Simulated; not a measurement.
**RuF+ (singlet): PBE, r2SCAN, B97M-V, PBE0, B3LYP, wB97M-V, B2PLYP, RPA-PBE over vertical gaps between states, def2-SVP**

Aim: run RuF+ (singlet) with these functionals over vertical gaps between states, and hold them against the top wave-function level at the same points.

The runs use an electronic-structure code, Gaussian basis; def2-SVP, all electrons in the functionals, frozen cores in the correlation of double hybrids and RPA.

The runs, in order: PBE, r2SCAN, B97M-V, PBE0, B3LYP, wB97M-V, B2PLYP, RPA-PBE, at charge 1, singlet; charge 1, triplet.

11 further runs of the same task are left out: 4 for a known fault of the program, 4 that didn't finish, 3 set aside as unsound or not needed. Runs told in other sessions of the task aren't counted.

## (1) The geometry

The geometry is a PBE0/def2-TZVP stationary point (not a proven minimum). No spin-orbit coupling is included. Elements past krypton take def2 core potentials.

2 atoms, charge 1, spin multiplicity 1.

Atoms are counted from 1 here; the program's logs count them from 0.

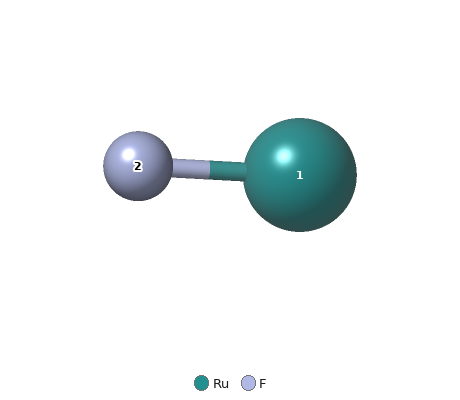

The geometry (ruthenium teal, fluorine light blue); atoms are numbered from 1 in the order of the file.

No dispersion term is added; B97M-V, wB97M-V hold VV10 nonlocal correlation. B3LYP takes the VWN-RPA correlation.

The geometry shown and the zero of energy belong to the point charge 1, singlet. The yardstick, UCCSD(T), and other wave-function levels (R restricted, U unrestricted, valence and pair active spaces) come from earlier runs.

## (2) PBE, charge 1, singlet

Input file in.yaml:

```yaml
crystal:
  periodic: [false, false, false]
  atoms:
    - {symbol: Ru, position_ang: [0.000000, 0.000000, 0.000000]}
    - {symbol: F, position_ang: [0.000000, 0.000000, 1.737600]}
basis:
  gaussian: {orbitals: def2-SVP}
total_charge: 1
magnetization: {spin_polarized: true, initial_magnetization: 0}
hamiltonian: {xc: {name: PBE}}
output: {orbitals: {seedname: orbitals}}
```

On the command line:

```console
$ dft run in.yaml --threads 1 --pin off --events-out ev --progress --plain --max-ram 2393MiB
```

Standard output, shortened:

```text
Functional definition: PBE
  name "PBE"
  cite "Perdew, Burke & Ernzerhof, Phys. Rev. Lett. 77, 3865 (1996) doi:10.1103/PhysRevLett.77.3865"
  parent pbe
[...]
447 factors; their error is unknown
[...]
mean field -5283.46537128 eV, -194.1637711331 hartree, gradient 2.7e-6 eV, S^2 1.778249; 20 other end points of the search recorded, 0 dependent functions left out
reference -5283.46542301 eV, -194.1637730341 hartree; 12, 12 occupied and 33, 33 virtual orbitals, 447 factors
Total energy: -5283.46542301 eV, -194.1637730341 hartree
```

Wall time 26 s (1 thread of Arm Neoverse V1, shared host).

From the report: ⟨S²⟩ of the determinant 1.778 (pure singlet: 0.00). The determinant of PBE (⟨S²⟩ 1.78) is far from a pure spin state, so its energy mixes those of several spin states; that is harmless only where they are near-degenerate.

## (3) PBE, charge 1, triplet

in.yaml, as its differences from that of step 2:

```diff
@@ -8,3 +8,3 @@
 total_charge: 1
-magnetization: {spin_polarized: true, initial_magnetization: 0}
+magnetization: {spin_polarized: true, initial_magnetization: 2}
 hamiltonian: {xc: {name: PBE}}
```

The command is unchanged.

Standard output, shortened:

```text
Functional definition: PBE
  name "PBE"
  cite "Perdew, Burke & Ernzerhof, Phys. Rev. Lett. 77, 3865 (1996) doi:10.1103/PhysRevLett.77.3865"
  parent pbe
[...]
447 factors; their error is unknown
[...]
mean field -5283.82072276 eV, -194.1768300591 hartree, gradient 5.4e-6 eV, S^2 2.769878; 27 other end points of the search recorded, 0 dependent functions left out
reference -5283.82077483 eV, -194.1768319727 hartree; 13, 11 occupied and 32, 34 virtual orbitals, 447 factors
Total energy: -5283.82077483 eV, -194.1768319727 hartree
```

Run time: 26 s. Hardware: 1 thread of Arm Neoverse V1, shared host.

From the report: ⟨S²⟩ of the determinant 2.770 (pure triplet: 2.00). The determinant of PBE (⟨S²⟩ 2.77) is far from a pure spin state, so its energy mixes those of several spin states; that is harmless only where they are near-degenerate.

From charge 1, singlet: -34.3 kJ/mol.

## (4) r2SCAN, charge 1, singlet

Input file in.yaml:

```yaml
crystal:
  periodic: [false, false, false]
  atoms:
    - {symbol: Ru, position_ang: [0.000000, 0.000000, 0.000000]}
    - {symbol: F, position_ang: [0.000000, 0.000000, 1.737600]}
basis:
  gaussian: {orbitals: def2-SVP}
total_charge: 1
magnetization: {spin_polarized: true, initial_magnetization: 0}
hamiltonian: {xc: {name: r2SCAN}}
```

Launched as before.

Standard output, shortened:

```text
Functional definition: r2SCAN
  name "r2SCAN"
  cite "Furness, Kaplan, Ning, Perdew & Sun, J. Phys. Chem. Lett. 11, 8208 (2020) doi:10.1021/acs.jpclett.0c02405"
  cite "Furness, Kaplan, Ning, Perdew & Sun, J. Phys. Chem. Lett. 11, 9248 (2020) doi:10.1021/acs.jpclett.0c03077"
  parent r2scan
[...]
447 factors; their error is unknown
[...]
mean field -5285.24278002 eV, -194.2290896995 hartree, gradient 1.1e-6 eV, S^2 1.884662; 36 other end points of the search recorded, 0 dependent functions left out
reference -5285.24280481 eV, -194.2290906105 hartree; 12, 12 occupied and 33, 33 virtual orbitals, 447 factors
Total energy: -5285.24280481 eV, -194.2290906105 hartree
```

It took 78 s on 1 thread of Arm Neoverse V1, shared host.

From the report: ⟨S²⟩ of the determinant 1.885 (pure singlet: 0.00). The determinant of r2SCAN (⟨S²⟩ 1.88) is far from a pure spin state, so its energy mixes those of several spin states; that is harmless only where they are near-degenerate.

## (5) r2SCAN, charge 1, triplet

in.yaml, as its differences from that of step 4:

```diff
@@ -8,3 +8,4 @@
 total_charge: 1
-magnetization: {spin_polarized: true, initial_magnetization: 0}
+magnetization: {spin_polarized: true, initial_magnetization: 2}
 hamiltonian: {xc: {name: r2SCAN}}
+output: {forces: true}
```

The command is unchanged.

Standard output, shortened:

```text
Functional definition: r2SCAN
  name "r2SCAN"
  cite "Furness, Kaplan, Ning, Perdew & Sun, J. Phys. Chem. Lett. 11, 8208 (2020) doi:10.1021/acs.jpclett.0c02405"
  cite "Furness, Kaplan, Ning, Perdew & Sun, J. Phys. Chem. Lett. 11, 9248 (2020) doi:10.1021/acs.jpclett.0c03077"
  parent r2scan
[...]
447 factors; their error is unknown
[...]
mean field -5285.63257060 eV, -194.2434142393 hartree, gradient 2.7e-7 eV, S^2 2.845536; 25 other end points of the search recorded, 0 dependent functions left out
[...]
reference -5285.63259542 eV, -194.2434151512 hartree; 13, 11 occupied and 32, 34 virtual orbitals, 447 factors
Total energy: -5285.63259542 eV, -194.2434151512 hartree
Atom 0 at     0.000000     0.000000     0.000000 Å, force     0.000000     0.000000    -1.758360 eV/Å
Atom 1 at     0.000000     0.000000     1.737600 Å, force    -0.000000    -0.000000     1.758360 eV/Å
Dipole moment:     0.000000     0.010190    -0.762618 e Å
```

It took 46 s on 1 thread of Arm Neoverse V1, shared host.

From the report: ⟨S²⟩ of the determinant 2.846 (pure triplet: 2.00). The determinant of r2SCAN (⟨S²⟩ 2.85) is far from a pure spin state, so its energy mixes those of several spin states; that is harmless only where they are near-degenerate.

From charge 1, singlet: -37.6 kJ/mol.

## (6) B97M-V, charge 1, singlet

in.yaml, as its differences from that of step 5:

```diff
@@ -8,4 +8,3 @@
 total_charge: 1
-magnetization: {spin_polarized: true, initial_magnetization: 2}
-hamiltonian: {xc: {name: r2SCAN}}
-output: {forces: true}
+magnetization: {spin_polarized: true, initial_magnetization: 0}
+hamiltonian: {xc: {name: B97M-V}}
```

The command is unchanged.

Standard output, shortened:

```text
Functional definition: B97M-V
  name "B97M-V"
  cite "Mardirossian & Head-Gordon, J. Chem. Phys. 142, 074111 (2015) doi:10.1063/1.4907719"
  cite "Becke, J. Chem. Phys. 107, 8554 (1997) doi:10.1063/1.475007"
  cite "Vydrov & Van Voorhis, J. Chem. Phys. 133, 244103 (2010) doi:10.1063/1.3521275"
  # Of w^i u^j: cxij and so on, Table III.
[...]
  gx(w, u) = cx00 + cx01*u + cx02*u^2 + (cx10 + cx11*u)*w
  gss(w, u) = css00 + css02*u^2 + css10*w + (css32*w^3 + css42*w^4)*u^2
  gos(w, u) = cos00 + cos01*u + cos03*u^3 + cos10*w + cos32*w^3*u^2
[...]
      + integral(e_c_pw_mod_opposite_spin*gos(b97_w_opposite, b97_u_opposite)) + vv10(b, c)
447 factors; their error is unknown
[...]
mean field -5284.19835464 eV, -194.1907077746 hartree, gradient 7.9e-6 eV, S^2 1.878180; 33 other end points of the search recorded, 0 dependent functions left out
reference -5284.19843015 eV, -194.1907105496 hartree; 12, 12 occupied and 33, 33 virtual orbitals, 447 factors
Total energy: -5284.19843015 eV, -194.1907105496 hartree
```

Wall time 2.6 min (1 thread of Arm Neoverse V1, shared host).

From the report: ⟨S²⟩ of the determinant 1.878 (pure singlet: 0.00). The determinant of B97M-V (⟨S²⟩ 1.88) is far from a pure spin state, so its energy mixes those of several spin states; that is harmless only where they are near-degenerate.

## (7) B97M-V, charge 1, triplet

in.yaml, as its differences from that of step 6:

```diff
@@ -8,3 +8,3 @@
 total_charge: 1
-magnetization: {spin_polarized: true, initial_magnetization: 0}
+magnetization: {spin_polarized: true, initial_magnetization: 2}
 hamiltonian: {xc: {name: B97M-V}}
```

Same command.

Standard output, shortened:

```text
Functional definition: B97M-V
  name "B97M-V"
  cite "Mardirossian & Head-Gordon, J. Chem. Phys. 142, 074111 (2015) doi:10.1063/1.4907719"
  cite "Becke, J. Chem. Phys. 107, 8554 (1997) doi:10.1063/1.475007"
  cite "Vydrov & Van Voorhis, J. Chem. Phys. 133, 244103 (2010) doi:10.1063/1.3521275"
  # Of w^i u^j: cxij and so on, Table III.
[...]
  gx(w, u) = cx00 + cx01*u + cx02*u^2 + (cx10 + cx11*u)*w
  gss(w, u) = css00 + css02*u^2 + css10*w + (css32*w^3 + css42*w^4)*u^2
  gos(w, u) = cos00 + cos01*u + cos03*u^3 + cos10*w + cos32*w^3*u^2
[...]
      + integral(e_c_pw_mod_opposite_spin*gos(b97_w_opposite, b97_u_opposite)) + vv10(b, c)
447 factors; their error is unknown
[...]
mean field -5284.57510650 eV, -194.2045531501 hartree, gradient 7.5e-6 eV, S^2 2.557658; 16 other end points of the search recorded, 0 dependent functions left out
reference -5284.57517981 eV, -194.2045558443 hartree; 13, 11 occupied and 32, 34 virtual orbitals, 447 factors
Total energy: -5284.57517981 eV, -194.2045558443 hartree
```

Run time: 72 s. Hardware: 1 thread of Arm Neoverse V1, shared host.

From the report: ⟨S²⟩ of the determinant 2.558 (pure triplet: 2.00). The determinant of B97M-V (⟨S²⟩ 2.56) is far from a pure spin state, so its energy mixes those of several spin states; that is harmless only where they are near-degenerate.

From charge 1, singlet: -36.4 kJ/mol.

## (8) PBE0, charge 1, singlet

in.yaml, as its differences from that of step 7:

```diff
@@ -8,3 +8,4 @@
 total_charge: 1
-magnetization: {spin_polarized: true, initial_magnetization: 2}
-hamiltonian: {xc: {name: B97M-V}}
+magnetization: {spin_polarized: true, initial_magnetization: 0}
+hamiltonian: {xc: {name: PBE0}}
+output: {orbitals: {seedname: orbitals}}
```

Same command.

Standard output, shortened:

```text
Functional definition: PBE0
  name "PBE0"
  cite "Adamo & Barone, J. Chem. Phys. 110, 6158 (1999) doi:10.1063/1.478522"
  cite "Perdew, Burke & Ernzerhof, Phys. Rev. Lett. 77, 3865 (1996) doi:10.1103/PhysRevLett.77.3865"
  parent pbe
[...]
458 factors; integrals over basis functions are off by at most 1.7e-3 eV
[...]
mean field -5282.41447419 eV, -194.1251513772 hartree, gradient 3.5e-6 eV, S^2 1.772486; 19 other end points of the search recorded, 0 dependent functions left out
reference -5282.41451359 eV, -194.1251528253 hartree; 12, 12 occupied and 33, 33 virtual orbitals, 458 factors
Total energy: -5282.41451359 eV, -194.1251528253 hartree
```

Run time: 32 s. Hardware: 1 thread of Arm Neoverse V1, shared host.

From the report: ⟨S²⟩ of the determinant 1.772 (pure singlet: 0.00). The determinant of PBE0 (⟨S²⟩ 1.77) is far from a pure spin state, so its energy mixes those of several spin states; that is harmless only where they are near-degenerate.

## (9) PBE0, charge 1, triplet

in.yaml, as its differences from that of step 8:

```diff
@@ -8,4 +8,4 @@
 total_charge: 1
-magnetization: {spin_polarized: true, initial_magnetization: 0}
+magnetization: {spin_polarized: true, initial_magnetization: 2}
 hamiltonian: {xc: {name: PBE0}}
-output: {orbitals: {seedname: orbitals}}
+output: {forces: true, orbitals: {seedname: orbitals}}
```

The command is unchanged.

Standard output, shortened:

```text
Functional definition: PBE0
  name "PBE0"
  cite "Adamo & Barone, J. Chem. Phys. 110, 6158 (1999) doi:10.1063/1.478522"
  cite "Perdew, Burke & Ernzerhof, Phys. Rev. Lett. 77, 3865 (1996) doi:10.1103/PhysRevLett.77.3865"
  parent pbe
[...]
458 factors; integrals over basis functions are off by at most 1.7e-3 eV
[...]
mean field -5282.81164394 eV, -194.1397470964 hartree, gradient 1.1e-7 eV, S^2 2.730367; 20 other end points of the search recorded, 0 dependent functions left out
[...]
reference -5282.81168335 eV, -194.1397485447 hartree; 13, 11 occupied and 32, 34 virtual orbitals, 458 factors
Total energy: -5282.81168335 eV, -194.1397485447 hartree
Atom 0 at     0.000000     0.000000     0.000000 Å, force     0.000000    -0.000000    -1.534405 eV/Å
Atom 1 at     0.000000     0.000000     1.737600 Å, force    -0.000000     0.000000     1.534405 eV/Å
Dipole moment:     0.000000    -0.006888    -0.817273 e Å
```

It took 25 s on 1 thread of Arm Neoverse V1, shared host.

From the report: ⟨S²⟩ of the determinant 2.730 (pure triplet: 2.00). The determinant of PBE0 (⟨S²⟩ 2.73) is far from a pure spin state, so its energy mixes those of several spin states; that is harmless only where they are near-degenerate.

From charge 1, singlet: -38.3 kJ/mol.

## (10) B3LYP, charge 1, singlet

Input file in.yaml:

```yaml
crystal:
  periodic: [false, false, false]
  atoms:
    - {symbol: Ru, position_ang: [0.000000, 0.000000, 0.000000]}
    - {symbol: F, position_ang: [0.000000, 0.000000, 1.737600]}
basis:
  gaussian: {orbitals: def2-SVP}
total_charge: 1
magnetization: {spin_polarized: true, initial_magnetization: 0}
hamiltonian: {xc: {name: B3LYP}}
```

Launched as before.

Standard output, shortened:

```text
Functional definition: B3LYP
  name "B3LYP"
  cite "Stephens, Devlin, Chabalowski & Frisch, J. Phys. Chem. 98, 11623 (1994) doi:10.1021/j100096a001"
  cite "Becke, Phys. Rev. A 38, 3098 (1988) doi:10.1103/PhysRevA.38.3098"
  cite "Lee, Yang & Parr, Phys. Rev. B 37, 785 (1988) doi:10.1103/PhysRevB.37.785"
  cite "Vosko, Wilk & Nusair, Can. J. Phys. 58, 1200 (1980) doi:10.1139/p80-159"
[...]
458 factors; integrals over basis functions are off by at most 1.7e-3 eV
[...]
mean field -5286.20359882 eV, -194.2643991392 hartree, gradient 3.8e-6 eV, S^2 1.756210; 22 other end points of the search recorded, 0 dependent functions left out
reference -5286.20380808 eV, -194.2644068295 hartree; 12, 12 occupied and 33, 33 virtual orbitals, 458 factors
Total energy: -5286.20380808 eV, -194.2644068295 hartree
```

It took 37 s on 1 thread of Arm Neoverse V1, shared host.

From the report: ⟨S²⟩ of the determinant 1.756 (pure singlet: 0.00). The determinant of B3LYP (⟨S²⟩ 1.76) is far from a pure spin state, so its energy mixes those of several spin states; that is harmless only where they are near-degenerate.

## (11) B3LYP, charge 1, triplet

in.yaml, as its differences from that of step 10:

```diff
@@ -8,3 +8,3 @@
 total_charge: 1
-magnetization: {spin_polarized: true, initial_magnetization: 0}
+magnetization: {spin_polarized: true, initial_magnetization: 2}
 hamiltonian: {xc: {name: B3LYP}}
```

The command is unchanged.

Standard output, shortened:

```text
Functional definition: B3LYP
  name "B3LYP"
  cite "Stephens, Devlin, Chabalowski & Frisch, J. Phys. Chem. 98, 11623 (1994) doi:10.1021/j100096a001"
  cite "Becke, Phys. Rev. A 38, 3098 (1988) doi:10.1103/PhysRevA.38.3098"
  cite "Lee, Yang & Parr, Phys. Rev. B 37, 785 (1988) doi:10.1103/PhysRevB.37.785"
  cite "Vosko, Wilk & Nusair, Can. J. Phys. 58, 1200 (1980) doi:10.1139/p80-159"
[...]
458 factors; integrals over basis functions are off by at most 1.7e-3 eV
[...]
mean field -5286.55504602 eV, -194.2773145856 hartree, gradient 3.2e-6 eV, S^2 2.684053; 21 other end points of the search recorded, 0 dependent functions left out
reference -5286.55525464 eV, -194.2773222523 hartree; 13, 11 occupied and 32, 34 virtual orbitals, 458 factors
Total energy: -5286.55525464 eV, -194.2773222523 hartree
```

Run time: 28 s. Hardware: 1 thread of Arm Neoverse V1, shared host.

From the report: ⟨S²⟩ of the determinant 2.684 (pure triplet: 2.00). The determinant of B3LYP (⟨S²⟩ 2.68) is far from a pure spin state, so its energy mixes those of several spin states; that is harmless only where they are near-degenerate.

From charge 1, singlet: -33.9 kJ/mol.

## (12) wB97M-V, charge 1, singlet

in.yaml, as its differences from that of step 11:

```diff
@@ -8,3 +8,4 @@
 total_charge: 1
-magnetization: {spin_polarized: true, initial_magnetization: 2}
-hamiltonian: {xc: {name: B3LYP}}
+magnetization: {spin_polarized: true, initial_magnetization: 0}
+hamiltonian: {xc: {name: wB97M-V}}
+output: {orbitals: {seedname: orbitals}}
```

Launched as before.

Standard output, shortened:

```text
Functional definition: wB97M-V
  name "wB97M-V"
  cite "Mardirossian & Head-Gordon, J. Chem. Phys. 144, 214110 (2016) doi:10.1063/1.4952647"
  cite "Becke, J. Chem. Phys. 107, 8554 (1997) doi:10.1063/1.475007"
  cite "Vydrov & Van Voorhis, J. Chem. Phys. 133, 244103 (2010) doi:10.1063/1.3521275"
  # Of w^i u^j: cxij and so on, Table III.
[...]
  gx(w, u) = 1 - cx + cx01*u + cx10*w
  gss(w, u) = css00 + css04*u^4 + css10*w + css20*w^2 + css43*w^4*u^3
  gos(w, u) = cos00 + cos10*w + (cos20 + cos21*u)*w^2 + (cos60 + cos61*u)*w^6
[...]
      + integral(e_c_pw_mod_opposite_spin*gos(b97_w_opposite, b97_u_opposite)) + vv10(b, c)
458 factors; integrals over basis functions are off by at most 1.7e-3 eV
102 factors; integrals over basis functions are off by at most 2.1e-5 eV
[...]
mean field -5282.21835300 eV, -194.1179440567 hartree, gradient 6.1e-6 eV, S^2 1.396044; 13 other end points of the search recorded, 0 dependent functions left out
reference -5282.21841156 eV, -194.1179462086 hartree; 12, 12 occupied and 33, 33 virtual orbitals, 458 factors
Total energy: -5282.21841156 eV, -194.1179462086 hartree
```

It took 1.9 min on 1 thread of Arm Neoverse V1, shared host.

From the report: ⟨S²⟩ of the determinant 1.396 (pure singlet: 0.00). The determinant of wB97M-V (⟨S²⟩ 1.40) is far from a pure spin state, so its energy mixes those of several spin states; that is harmless only where they are near-degenerate.

## (13) wB97M-V, charge 1, triplet

in.yaml, as its differences from that of step 12:

```diff
@@ -8,4 +8,4 @@
 total_charge: 1
-magnetization: {spin_polarized: true, initial_magnetization: 0}
+magnetization: {spin_polarized: true, initial_magnetization: 2}
 hamiltonian: {xc: {name: wB97M-V}}
-output: {orbitals: {seedname: orbitals}}
+output: {forces: true, orbitals: {seedname: orbitals}}
```

Same command.

Standard output, shortened:

```text
Functional definition: wB97M-V
  name "wB97M-V"
  cite "Mardirossian & Head-Gordon, J. Chem. Phys. 144, 214110 (2016) doi:10.1063/1.4952647"
  cite "Becke, J. Chem. Phys. 107, 8554 (1997) doi:10.1063/1.475007"
  cite "Vydrov & Van Voorhis, J. Chem. Phys. 133, 244103 (2010) doi:10.1063/1.3521275"
  # Of w^i u^j: cxij and so on, Table III.
[...]
  gx(w, u) = 1 - cx + cx01*u + cx10*w
  gss(w, u) = css00 + css04*u^4 + css10*w + css20*w^2 + css43*w^4*u^3
  gos(w, u) = cos00 + cos10*w + (cos20 + cos21*u)*w^2 + (cos60 + cos61*u)*w^6
[...]
      + integral(e_c_pw_mod_opposite_spin*gos(b97_w_opposite, b97_u_opposite)) + vv10(b, c)
458 factors; integrals over basis functions are off by at most 1.7e-3 eV
102 factors; integrals over basis functions are off by at most 2.1e-5 eV
[...]
mean field -5282.65703519 eV, -194.1340653299 hartree, gradient 5.5e-9 eV, S^2 2.188326; 10 other end points of the search recorded, 0 dependent functions left out
[...]
reference -5282.65709322 eV, -194.1340674622 hartree; 13, 11 occupied and 32, 34 virtual orbitals, 458 factors
Total energy: -5282.65709322 eV, -194.1340674622 hartree
Atom 0 at     0.000000     0.000000     0.000000 Å, force     0.000000     0.000000    -1.512039 eV/Å
Atom 1 at     0.000000     0.000000     1.737600 Å, force    -0.000000    -0.000000     1.512039 eV/Å
Dipole moment:    -0.004406    -0.001626    -0.825033 e Å
```

Wall time 100 s (1 thread of Arm Neoverse V1, shared host).

From the report: ⟨S²⟩ of the determinant 2.188 (pure triplet: 2.00).

From charge 1, singlet: -42.3 kJ/mol.

## (14) B2PLYP, charge 1, singlet

Input file in.yaml:

```yaml
crystal:
  periodic: [false, false, false]
  atoms:
    - {symbol: Ru, position_ang: [0.000000, 0.000000, 0.000000]}
    - {symbol: F, position_ang: [0.000000, 0.000000, 1.737600]}
basis:
  gaussian: {orbitals: def2-SVP}
total_charge: 1
magnetization: {spin_polarized: true, initial_magnetization: 0}
hamiltonian: {xc: {name: B2PLYP}}
correlation: {electrons: outside_noble_gas}
```

The command is unchanged.

Standard output, shortened:

```text
Functional definition: B2PLYP
  name "B2PLYP"
  cite "Grimme, J. Chem. Phys. 124, 034108 (2006) doi:10.1063/1.2148954"
  cite "Becke, Phys. Rev. A 38, 3098 (1988) doi:10.1103/PhysRevA.38.3098"
  cite "Lee, Yang & Parr, Phys. Rev. B 37, 785 (1988) doi:10.1103/PhysRevB.37.785"
[...]
458 factors; integrals over basis functions are off by at most 1.7e-3 eV
[...]
mean field -5274.87552853 eV, -193.8481002344 hartree, gradient 2.7e-6 eV, S^2 1.769641; 14 other end points of the search recorded, 0 dependent functions left out
5 core orbitals not correlated: weight in the atoms' cores, before any rotation towards them, 0.996 or more for the frozen orbitals, at most 0.004 for the correlated occupied ones
reference -5274.87565884 eV, -193.8481050231 hartree; 7, 7 occupied and 33, 33 virtual orbitals, 458 factors
second order -10.94657687 eV of doubles, -0.00000000 eV of singles
Total energy: -5277.83123459 eV, -193.9567204288 hartree
```

Run time: 41 s. Hardware: 1 thread of Arm Neoverse V1, shared host.

From the report: ⟨S²⟩ of the determinant 1.770 (pure singlet: 0.00). The determinant of B2PLYP (⟨S²⟩ 1.77) is far from a pure spin state, so its energy mixes those of several spin states; that is harmless only where they are near-degenerate.

[end of part 1 of 2]
